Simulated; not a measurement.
# Optical spectrum of LaSb, level by level

Settings are changed, step by step, from a base run on LaSb.

Method: DFT, PBE, plane-wave PAW, default files, scalar-relativistic, independent-particle optical response without local fields.

## Step 1: The structure

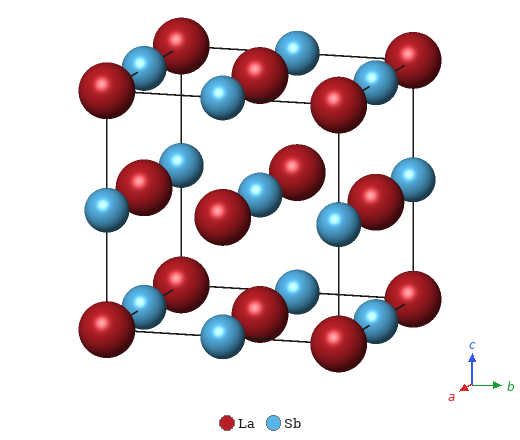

The cell as given, slightly off an axis (lanthanum red, antimony blue). This picture shows the conventional cell, with its axes. Some periodic images of atoms are drawn too.

## Step 2: Spectrum

The spectrum is a sum over vertical transitions between filled and empty bands at the fixed density, so many empty bands are needed.

The input, input.yaml:

```yaml
crystal:
  lattice:
    - [0.0, 3.245, 3.245]
    - [3.245, 0.0, 3.245]
    - [3.245, 3.245, 0.0]
  atoms:
    - { symbol: La, position: [0.0, 0.0, 0.0] }
    - { symbol: Sb, position: [0.5, 0.5, 0.5] }
kpoints:
  mp_grid: { grid: [8, 8, 8] }
scf:
  occupations: { method: fermi_dirac, width: 0.1 }
hamiltonian:
  xc: pbe
  pseudopotentials: { kind: paw }
output:
  optics:
    e_range: [0, 30]
    de: 0.05
    sigma: 0.2
    drude_damping: 0.1
    nscf_kmesh: { grid: [11, 11, 11] }
    bands: auto
```

Started as:

```console
> dft run input.yaml --threads 2 --pin off --max-ram 5120MiB --backend cpu --events-out ev --progress --plain --runs-dir out
```

Numbers of over 12 decimals in the logs are rounded to 6 here.

The program printed:

```text
[...]
Crystal: 2 atoms, lattice volume = 68.340 Å³
Basis set: ecut = 420 eV, 1363 PW (Γ)
Bands: 17, of which v1, the nominal top of the filled ones, is band 13 counted from 1 (12 counted from 0)
[...]
Space group: Fm-3m (ITA 225), of the structure as read, at distance tolerance 4.1e-5 Å
k-points: 29 of 512
[...]
preconditioner: auto → none  [insulator: Δε(μ)=0.288 eV  Ē_g=10.631 eV  σ=0.100 eV  W_gap=0.60  n_scr=14 (ndim 8)  ℏωp=16.8 eV  f_vac=0.000  D(μ)=0.28/eV (n_scr^D=0)  ε∞_Penn≈3.5]
[...]
SCF 1 converged in 9 iterations: F = -12737.131918 eV  dr2 = 1.25e-12
[...]
SCF converged after 9 iterations
Free energy (F): -12737.131918 eV
[...]
Fermi energy:    9.661851 eV
[...]
(head of the table of spectra)
# intraband_term = drude
# n_periodic_directions = 3
# eps1_interband_at_0(xx yy zz xy xz yz) = 37.369933 37.369933 37.369933 -0.000000 0.000000 0.000000
# eps1_interband_at_0_completed(xx yy zz) = 37.390880 37.390880 37.390880
# k_sum = mesh_cells
# eps2_relative_error = 0.0003
# drude_weight_relative_error = 0.0013
# eps1_interband_at_0_relative_error = 0.0037
# f_sum_interband_n_eff(xx yy zz) = 23.770607 23.770607 23.770607
# f_sum_interband_n_eff_momentum_only(xx yy zz) = 15.759167 15.759167 15.759167
# fermi_ev = 9.689398
# fermi_mp_grid = 11 11 11
# fermi_mp_shift = 0 0 0
# occupation_method = fermi_dirac
# smearing_width_ev = 1e-1
# drude_damping_ev = 1e-1
# drude_plasma_energy_squared_ev2(xx yy zz xy xz yz) = 2.943798 2.943798 2.943798 0.000000 -0.000000 0.000000
# drude_plasma_energy_ev(xx yy zz) = 1.715750 1.715750 1.715750
# f_sum_intraband_n_eff(xx yy zz) = 0.145904 0.145904 0.145904
# f_sum_n_eff(xx yy zz) = 23.916511 23.916511 23.916511 of n_electrons = 26.000000
```

It took 1.8 min on 2 threads of Intel Xeon 6975P-C (Granite Rapids), shared host; peak memory 1.3 GiB; 3.3 min of CPU time.

Read-outs, printed or worked out from the files:

| Quantity | Value |
| --- | --- |
| main peak of the optical conductivity above 1 eV, first axis | 20.23 eV |
| centre of weight of the strongest loss peak in the window | 22.58 eV |
| Drude plasma energy, first axis | 1.716 eV |
| bands summed | 66 |
| spectra valid up to | 32.81 eV |
| program's estimate of the k-sum error in Im epsilon | 0.03 % |
| electrons in the f-sum | 23.92 |

The Im ε, any direction has structure finer than the step of the table below, so its rows give means over 1 eV, whole bins alone (the curve runs from 0.3 to 30 eV). Peaks (eV: height): 3.2: 13.2, 4.7: 11.5, 20.2: 2.93.

The Im ε, any direction by photon energy; means over each step:

```csv
photon energy (eV),"Im ε, any direction"
1,14.4
2,11.2
3,12.5
4,9.63
5,10.5
6,5.94
7,3.81
8,1.34
9,1.06
10,1.52
11,1.33
12,0.763
13,0.532
14,0.228
15,0.174
16,0.174
17,0.658
18,1.15
19,1.51
20,2.63
21,1.15
22,0.456
23,0.319
24,0.282
25,0.434
26,0.278
27,0.145
28,0.166
29,0.121
```

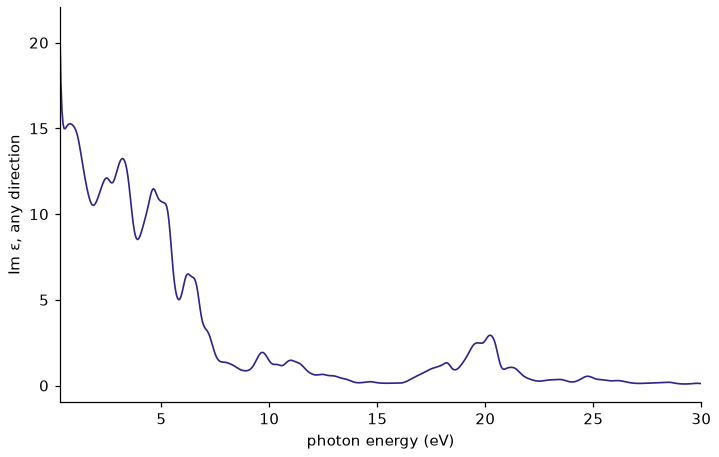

Im ε, any direction, plotted against photon energy.

## Step 3: Bands of the ground state alone

Against step 2, at the same geometry, the band count changes.

How many empty bands does the window need?

Edit input.yaml of step 2 so:

```diff
@@ -12,2 +12,3 @@
   occupations: { method: fermi_dirac, width: 0.1 }
+  n_extra_bands: 10
 hamiltonian:
@@ -22,2 +23,2 @@
     nscf_kmesh: { grid: [11, 11, 11] }
-    bands: auto
+    bands: scf
```

The program printed:

```text
[...]
Crystal: 2 atoms, lattice volume = 68.340 Å³
Basis set: ecut = 420 eV, 1363 PW (Γ)
Bands: 23, of which v1, the nominal top of the filled ones, is band 13 counted from 1 (12 counted from 0)
[...]
k-points: 29 of 512
[...]
SCF 1 converged in 8 iterations: F = -12737.131918 eV  dr2 = 9.18e-12
[...]
SCF converged after 8 iterations
Free energy (F): -12737.131918 eV
[...]
Fermi energy:    9.661851 eV
[...]
(head of the table of spectra)
# intraband_term = drude
# n_periodic_directions = 3
[...]
# k_sum = mesh_cells
# eps2_relative_error = 0.0037
# drude_weight_relative_error = 0.0222
# eps1_interband_at_0_relative_error = 0.0224
# f_sum_interband_n_eff(xx yy zz) = 8.656162 8.656162 8.656162
# f_sum_interband_n_eff_momentum_only(xx yy zz) = 8.629796 8.629796 8.629796
# fermi_ev = 9.689306
# fermi_mp_grid = 11 11 11
# fermi_mp_shift = 0 0 0
# occupation_method = fermi_dirac
# smearing_width_ev = 1e-1
# drude_damping_ev = 1e-1
[...]
# drude_plasma_energy_ev(xx yy zz) = 1.717512 1.717512 1.717512
# f_sum_intraband_n_eff(xx yy zz) = 0.146204 0.146204 0.146204
# f_sum_n_eff(xx yy zz) = 8.802366 8.802366 8.802366 of n_electrons = 26.000000
# n_bands = 23
```

It took 43 s on 2 threads; peak memory 0.74 GiB.

Numbers from this step:

- Drude plasma energy, first axis: 1.718 eV
- bands summed: 23
- spectra valid up to: 2.298 eV
- program's estimate of the k-sum error in Im epsilon: 0.37 %
- electrons in the f-sum: 8.802

The runs together. Im ε against photon energy; read off at these points:

```csv
photon energy (eV),base run,bands of the ground state alone
1.0,15.0,15.1
2.0,10.7,10.8
3.0,12.8,-
3.2,13.2,-
4.0,8.68,-
4.6,11.5,-
5.0,10.7,-
6.0,5.64,-
6.2,6.49,-
7.0,3.40,-
8.0,1.35,-
9.0,0.876,-
10.0,1.44,-
11.0,1.47,-
12.0,0.661,-
13.0,0.561,-
14.0,0.178,-
15.0,0.165,-
16.0,0.142,-
17.0,0.654,-
18.0,1.20,-
19.0,1.41,-
20.0,2.64,-
20.2,2.93,-
21.0,1.01,-
22.0,0.403,-
23.0,0.331,-
24.0,0.208,-
25.0,0.441,-
26.0,0.284,-
27.0,0.128,-
28.0,0.162,-
29.0,0.102,-
30.0,0.115,-
```

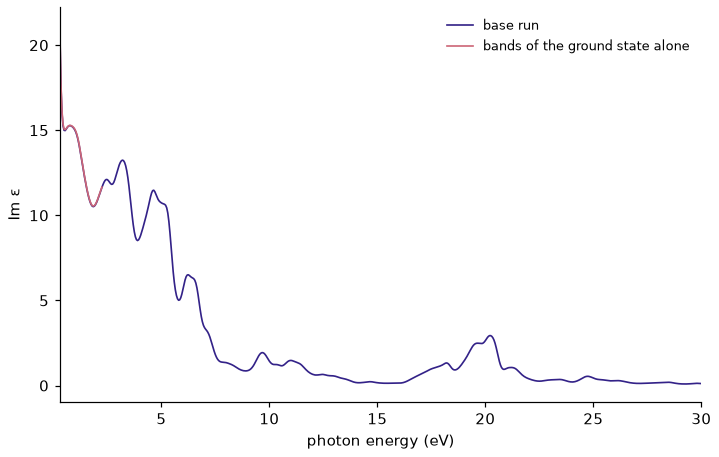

Im ε against photon energy.

The Drude plasma energy along the first axis stays at 1.72 eV, in 40 % of the base run's time.

## Step 4: Spin-orbit coupling

Does spin-orbit coupling matter here? It needs spinor wave functions, so it costs several times more.

This step: DFT, PBE, plane-wave PAW, default files, with spin-orbit coupling, independent-particle optical response without local fields.

input.yaml, the sections that differ from step 3:

```yaml
scf:
  occupations: { method: fermi_dirac, width: 0.1 }
hamiltonian:
  xc: pbe
  pseudopotentials: { kind: paw_fr }
magnetization:
  noncollinear: true
  spin_orbit: true
output:
  optics:
    e_range: [0, 15]
    de: 0.05
    sigma: 0.2
    drude_damping: 0.1
    nscf_kmesh: { grid: [11, 11, 11] }
    bands: { spectra_wanted_up_to: 15 }
# crystal, kpoints: as in step 3
```

The program printed:

```text
[...]
Crystal: 2 atoms, lattice volume = 68.340 Å³
Basis set: ecut = 420 eV, 1363 PW (Γ)
Bands: 34, of which v1, the nominal top of the filled ones, is band 26 counted from 1 (25 counted from 0)
[...]
k-points: 29 of 512
[...]
SCF 1 converged in 11 iterations: F = -12744.873097 eV  dr2 = 4.92e-12
[...]
SCF converged after 11 iterations
Magnetization: |M| = 0.0000 μB,  M = (+0.0000, +0.0000, +0.0000) μB
[...]
Free energy (F): -12744.873097 eV
[...]
Fermi energy:    9.714717 eV
[...]
(head of the table of spectra)
# intraband_term = drude
# n_periodic_directions = 3
[...]
# eps1_interband_at_0_completed(xx yy zz) = 38.561109 38.561109 38.561109
# k_sum = mesh_cells
# eps2_relative_error = 0.0018
# drude_weight_relative_error = 0.0126
# eps1_interband_at_0_relative_error = 0.0089
# f_sum_interband_n_eff(xx yy zz) = 18.369040 18.369040 18.369040
# f_sum_interband_n_eff_momentum_only(xx yy zz) = 14.605979 14.605979 14.605979
# fermi_ev = 9.737778
# fermi_mp_grid = 11 11 11
# fermi_mp_shift = 0 0 0
# occupation_method = fermi_dirac
# smearing_width_ev = 1e-1
# drude_damping_ev = 1e-1
[...]
# drude_plasma_energy_ev(xx yy zz) = 1.728440 1.728440 1.728440
# f_sum_intraband_n_eff(xx yy zz) = 0.148070 0.148070 0.148070
# f_sum_n_eff(xx yy zz) = 18.517110 18.517110 18.517110 of n_electrons = 26.000000
```

It took 6.6 min on 2 threads; peak memory 2.3 GiB; 9.8 min of CPU time.

Read-outs, printed or worked out from the files:

| Property | Result |
| --- | --- |
| main peak of the optical conductivity above 1 eV, first axis | 5.016 eV |
| Drude plasma energy, first axis | 1.728 eV |
| bands summed | 88 |
| spectra valid up to | 20.91 eV |
| program's estimate of the k-sum error in Im epsilon | 0.18 % |
| electrons in the f-sum | 18.52 |

The runs together. Table of Im ε by photon energy; read off at these points:

```csv
photon energy (eV),base run,spin-orbit coupling
2.0,10.7,10.7
3.2,13.2,12.5
4.0,8.68,8.84
4.6,11.5,11.1
6.0,5.64,5.49
6.2,6.49,6.45
8.0,1.35,1.35
10.0,1.44,1.48
12.0,0.661,0.677
14.0,0.178,0.199
16.0,0.142,-
18.0,1.20,-
20.0,2.64,-
22.0,0.403,-
24.0,0.208,-
26.0,0.284,-
28.0,0.162,-
30.0,0.115,-
```

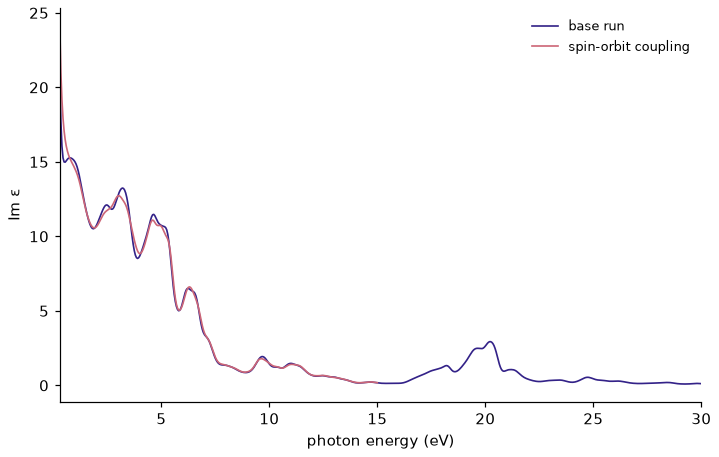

Im ε, plotted against photon energy.

The Drude plasma energy along the first axis goes from 1.72 to 1.73 eV, at 3.7 times the base run's time.

## Step 5: Settings drawn wide

A setting or two is moved away from the usual value to see whether the spectrum cares.

This step: DFT, PBE, plane-wave PAW, default files, scalar-relativistic, independent-particle optical response without local fields.

input.yaml, the sections that differ from step 4:

```yaml
kpoints:
  mp_grid: { grid: [10, 10, 10] }
hamiltonian:
  xc: pbe
  pseudopotentials: { kind: paw }
  dispersion: d4
output:
  optics:
    e_range: [0, 30]
    de: 0.05
    sigma: 0.2
    drude_damping: 0.1
    nscf_kmesh: { grid: [11, 11, 11] }
    bands: auto
# crystal, scf: as in step 4
# magnetization: removed
```

The program printed:

```text
[...]
Crystal: 2 atoms, lattice volume = 68.340 Å³
Basis set: ecut = 420 eV, 1363 PW (Γ)
Bands: 17, of which v1, the nominal top of the filled ones, is band 13 counted from 1 (12 counted from 0)
[...]
k-points: 47 of 1000
[...]
SCF 1 converged in 10 iterations: F = -12737.927482 eV  dr2 = 1.18e-13
[...]
SCF converged after 10 iterations
Free energy (F): -12737.927482 eV
[...]
Fermi energy:    9.680533 eV
[...]
(head of the table of spectra)
# intraband_term = drude
# n_periodic_directions = 3
[...]
# eps1_interband_at_0_completed(xx yy zz) = 37.395711 37.395711 37.395711
# k_sum = mesh_cells
# eps2_relative_error = 0.0003
# drude_weight_relative_error = 0.0013
# eps1_interband_at_0_relative_error = 0.0037
# f_sum_interband_n_eff(xx yy zz) = 23.770539 23.770539 23.770539
# f_sum_interband_n_eff_momentum_only(xx yy zz) = 15.759061 15.759061 15.759061
# fermi_ev = 9.689483
# fermi_mp_grid = 11 11 11
# fermi_mp_shift = 0 0 0
# occupation_method = fermi_dirac
# smearing_width_ev = 1e-1
# drude_damping_ev = 1e-1
[...]
# drude_plasma_energy_ev(xx yy zz) = 1.715962 1.715962 1.715962
# f_sum_intraband_n_eff(xx yy zz) = 0.145940 0.145940 0.145940
# f_sum_n_eff(xx yy zz) = 23.916479 23.916479 23.916479 of n_electrons = 26.000000
```

Elapsed: 81 s, on 2 threads; peak memory 1.3 GiB; 2.7 min of CPU time.

Numbers from this step:

* main peak of the optical conductivity above 1 eV, first axis: 20.23 eV
* Drude plasma energy, first axis: 1.716 eV
* bands summed: 66
* spectra valid up to: 32.81 eV
* program's estimate of the k-sum error in Im epsilon: 0.03 %
* electrons in the f-sum: 23.92

The Im ε has structure finer than the step of the table below, so its rows give means over 1 eV, whole bins alone (the curve runs from 0.3 to 30 eV). Peaks (eV: height): base run 3.2: 13.2, 4.7: 11.5, 20.2: 2.93; settings drawn wide 3.2: 13.2, 4.7: 11.5, 20.2: 2.93.

The runs together. The Im ε by photon energy; means over each step:

```csv
photon energy (eV),base run,settings drawn wide
1,14.4,14.4
2,11.2,11.2
3,12.5,12.5
4,9.63,9.63
5,10.5,10.5
6,5.94,5.94
7,3.81,3.81
8,1.34,1.34
9,1.06,1.06
10,1.52,1.52
11,1.33,1.33
12,0.763,0.763
13,0.532,0.532
14,0.228,0.228
15,0.174,0.174
16,0.174,0.174
17,0.658,0.658
18,1.15,1.15
19,1.51,1.51
20,2.63,2.63
21,1.15,1.15
22,0.456,0.456
23,0.319,0.319
24,0.282,0.282
25,0.434,0.434
26,0.278,0.278
27,0.145,0.145
28,0.166,0.166
29,0.121,0.121
```

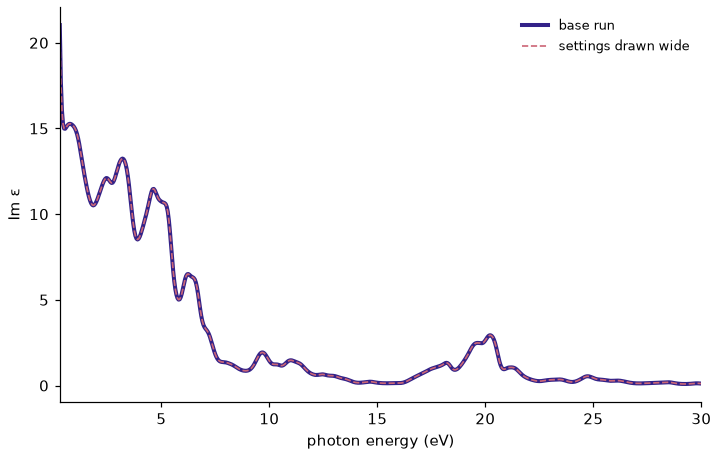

Im ε against photon energy.

The conductivity's main peak above 1 eV stays at 20.2 eV, the Drude plasma energy along the first axis stays at 1.72 eV and the centre of weight of the strongest loss peak stays at 22.6 eV, in 76 % of the base run's time.

## Step 6: Settings drawn wide

input.yaml, the sections that differ from step 5:

```yaml
kpoints:
  mp_grid: { grid: [8, 8, 8] }
scf:
  occupations: { method: fermi_dirac, width: 0.1 }
  algorithm: density_mixing
hamiltonian:
  xc: pbe
  pseudopotentials: { kind: paw }
  hubbard: { sites: [{ species: La, l: f, u_eff: 1.0 }], double_counting: amf }
# crystal, output: as in step 5
```

The program printed:

```text
[...]
Crystal: 2 atoms, lattice volume = 68.340 Å³
Basis set: ecut = 420 eV, 1363 PW (Γ)
Bands: 17, of which v1, the nominal top of the filled ones, is band 13 counted from 1 (12 counted from 0)
[...]
k-points: 29 of 512
[...]
SCF 1 converged in 10 iterations: F = -12737.132215 eV  dr2 = 6.10e-13
[...]
SCF converged after 10 iterations
Free energy (F): -12737.132215 eV
[...]
Fermi energy:    9.661377 eV
[...]
(head of the table of spectra)
# intraband_term = drude
# n_periodic_directions = 3
[...]
# eps1_interband_at_0_completed(xx yy zz) = 37.371200 37.371200 37.371200
# k_sum = mesh_cells
# eps2_relative_error = 0.0003
# drude_weight_relative_error = 0.0013
# eps1_interband_at_0_relative_error = 0.0037
# f_sum_interband_n_eff(xx yy zz) = 23.771015 23.771015 23.771015
# f_sum_interband_n_eff_momentum_only(xx yy zz) = 15.759448 15.759448 15.759448
# fermi_ev = 9.688948
# fermi_mp_grid = 11 11 11
# fermi_mp_shift = 0 0 0
# occupation_method = fermi_dirac
# smearing_width_ev = 1e-1
# drude_damping_ev = 1e-1
[...]
# drude_plasma_energy_ev(xx yy zz) = 1.712782 1.712782 1.712782
# f_sum_intraband_n_eff(xx yy zz) = 0.145400 0.145400 0.145400
# f_sum_n_eff(xx yy zz) = 23.916414 23.916414 23.916414 of n_electrons = 26.000000
```

Run time: 84 s. Hardware: 2 threads; peak memory 1.4 GiB; 2.7 min of CPU time.

Read-outs, printed or worked out from the files:

| Quantity | Value |
| --- | --- |
| Drude plasma energy, first axis | 1.713 eV |

The Im ε has structure finer than the step of the table below, so its rows give means over 2 eV, whole bins alone (the curve runs from 0.3 to 30 eV). Peaks (eV: height): base run 3.2: 13.2, 4.7: 11.5, 20.2: 2.93; settings drawn wide 3.2: 13.2, 4.7: 11.5, 20.2: 2.93.

The runs together. The Im ε by photon energy; means over each step:

```csv
photon energy (eV),base run,settings drawn wide
2,12.0,12.0
4,10.8,10.8
6,6.67,6.67
8,1.58,1.58
10,1.39,1.39
12,0.871,0.871
14,0.283,0.283
16,0.248,0.248
18,1.05,1.04
20,2.12,2.12
22,0.556,0.556
24,0.354,0.354
26,0.271,0.271
28,0.152,0.152
```

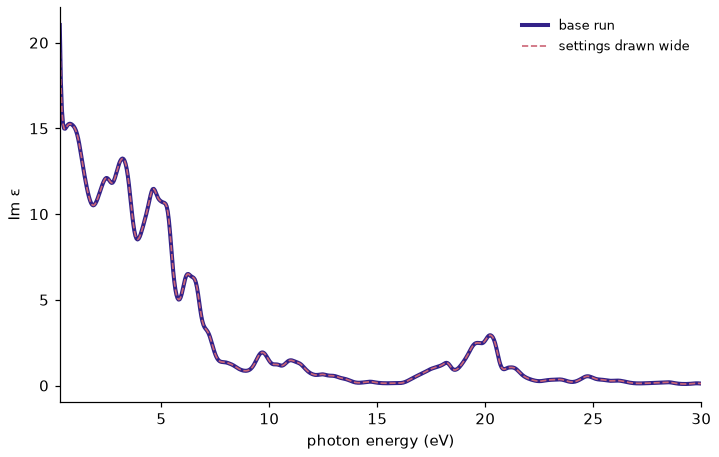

Im ε against photon energy.

The conductivity's main peak above 1 eV stays at 20.2 eV, the Drude plasma energy along the first axis hardly moves (1.716 to 1.713 eV) and the centre of weight of the strongest loss peak stays at 22.6 eV, in 79 % of the base run's time.

## Step 7: Cost and result

Times are for 2 threads of Intel Xeon 6975P-C (Granite Rapids), shared host. The series side by side:

```csv
no.,run,"Drude plasma energy, first axis (eV)",time,memory (GiB)
1,spectrum,1.716,1.8 min,1.3
2,bands of the ground state alone,1.718,43 s,0.74
3,spin-orbit coupling,1.728,6.6 min,2.3
4,settings drawn wide,1.716,81 s,1.3
5,settings drawn wide,1.713,84 s,1.4
```

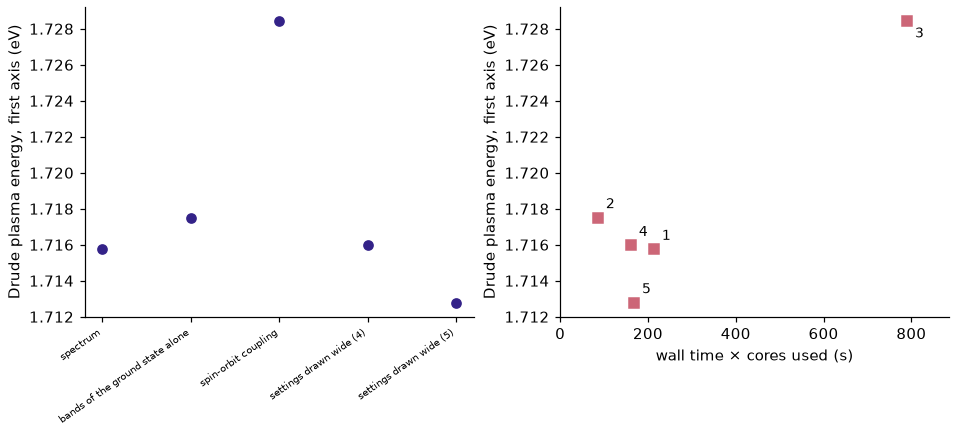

The series as plots; the last panel sets the first result against cost, with the runs numbered as in the table.

## Step 8: Summary of results

```yaml
main_peak_of_the_optical_conductivity_above_1_ev_first_axis: 20.2 eV
drude_plasma_energy_first_axis: 1.72 eV
centre_of_weight_of_the_strongest_loss_peak_in_the_window_first_axis: 22.6 eV
```

What this shows: The Drude plasma energy along the first axis changes by under 1 % in “spin-orbit coupling”, “settings drawn wide”, “bands of the ground state alone” and “settings drawn wide”. Along x the bare Drude plasma energy is 1.7 eV; Re ε first rises through zero at 0.32 eV, far lower, because interband transitions screen the carriers. Im ε is 20 there, so the loss peak at that energy is weak. In the base run ε includes the program's bounded estimate of what the bands above those summed add. The carriers' damping of 0.1 eV is typed, not computed; at 0.8 eV the carriers give 4 % of Im ε along the first axis; the rest comes from the sum over bands, which at low energy also holds close bands and the noise of the mesh. Spin-orbit coupling is left out of the base run although heavy atoms are present. The Fermi-Dirac width of 0.1 eV acts as an electron temperature of 1200 K in the carriers' term.

[Logs are printed without paths, hosts, clocks, repeated set-up lines and the standing remarks that a program may print on its own settings, such as how far it seeks lower states.]

[Hosts, paths, dates, database ids (printed as entryN), source tags and the programs' standing remarks are cut or masked in the printed files.]
